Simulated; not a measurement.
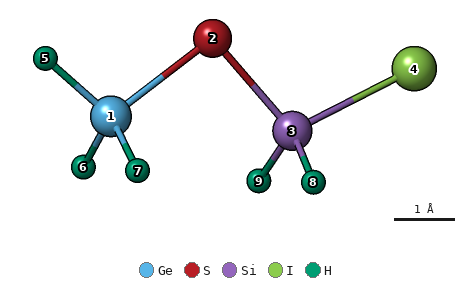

Fig. 1: The structure (ball-and-stick view, seen at a tilt; atoms are numbered from 1 in the order of the input). Sticks mark near contacts.

## GeSiH$_{5}$SI (charge +1): single-point calculation

GeSiH$_{5}$SI, charge +1, multiplicity 2, computed with UKS revPBE0-d3bjatm/ANO-RCC-VTZP.

The geometry comes from this level: PBE0-D4/def2-TZVP.

**Input**
```yaml
crystal:
  periodic: [false, false, false]
  atoms:
    - {symbol: Ge, position_ang: [0.172178, 1.723797, -0.150056]}
    - {symbol: S, position_ang: [1.007309, 0.016492, 1.023643]}
    - {symbol: Si, position_ang: [-0.143620, -1.518721, 0.122983]}
    - {symbol: I, position_ang: [0.524928, -3.632037, 1.126378]}
    - {symbol: H, position_ang: [0.907928, 2.960377, 0.374366]}
    - {symbol: H, position_ang: [0.447955, 1.504060, -1.644729]}
    - {symbol: H, position_ang: [-1.339710, 1.829605, 0.098316]}
    - {symbol: H, position_ang: [-1.593727, -1.330241, 0.368694]}
    - {symbol: H, position_ang: [0.105259, -1.599633, -1.336694]}
basis:
  gaussian: {orbitals: ANO-RCC-VTZP}
total_charge: 1
magnetization: {spin_polarized: true, initial_magnetization: 1}
hamiltonian: {xc: {name: revPBE0}, dispersion: d3bjatm}
```

Hardware: 4 threads of AMD EPYC, 15 GiB of memory available, shared host.

Launched with:
```bash
dft run in.yaml --threads 4 --pin off --events-out ev --progress --plain --max-ram 10444MiB
```

**Log**
```
Functional definition: revPBE0
  name "revPBE0"
  cite "Zhang & Yang, Phys. Rev. Lett. 80, 890 (1998) doi:10.1103/PhysRevLett.80.890"
  cite "Adamo & Barone, J. Chem. Phys. 110, 6158 (1999) doi:10.1063/1.478522"
  cite "Perdew, Burke & Ernzerhof, Phys. Rev. Lett. 77, 3865 (1996) doi:10.1103/PhysRevLett.77.3865"
  parameter a = 0.25
  parameter kappa = 1.245
  parameter beta = 0.06672455060314922
  exchange = (1 - a)*pbe_x(kappa = kappa, mu = beta*pi^2/3) + a*exact_x
  correlation = pbe_c(beta = beta)
1670 factors; integrals over basis functions are off by at most 1.1e-3 eV
mean field evaluation 1: about -269557.6615 eV, gradient 2.4e1 eV
mean field evaluation 2: about -269549.0500 eV, gradient 4.4e1 eV
mean field evaluation 4: about -269561.0257 eV, gradient 9.2e0 eV
mean field evaluation 8: about -269561.8252 eV, gradient 7.0e-1 eV
mean field evaluation 16: about -269561.8773 eV, gradient 1.5e-2 eV
mean field evaluation 32: about -269561.8775 eV, gradient 5.0e-3 eV
mean field evaluation 64: about -269561.8681 eV, gradient 7.9e-1 eV
mean field evaluation 96: about -269560.8979 eV, gradient 5.6e0 eV
mean field -269561.87750969 eV, -9906.2162828780 hartree, gradient 4.2e-6 eV, S^2 0.755641; 8 other end points of the search recorded, 0 dependent functions left out
reference -269561.87757279 eV, -9906.2162851970 hartree; 60, 59 occupied and 189, 190 virtual orbitals, 1670 factors
Total energy: -269562.47816899 eV, -9906.2383567002 hartree
Relativity: scalar
```

**Results in brief**

| quantity | value |
| --- | --- |
| outcome | converged |
| total energy | −269562.4782 eV |
| mean-field energy | −269561.8776 eV |
| dispersion energy | −0.6006 eV |
| ⟨S²⟩ | 0.756 |
| SCF solution under orbital rotations | stable |
| wall time | 45 s (CPU time 2.9 min) |
| peak memory | 1.6 GiB |
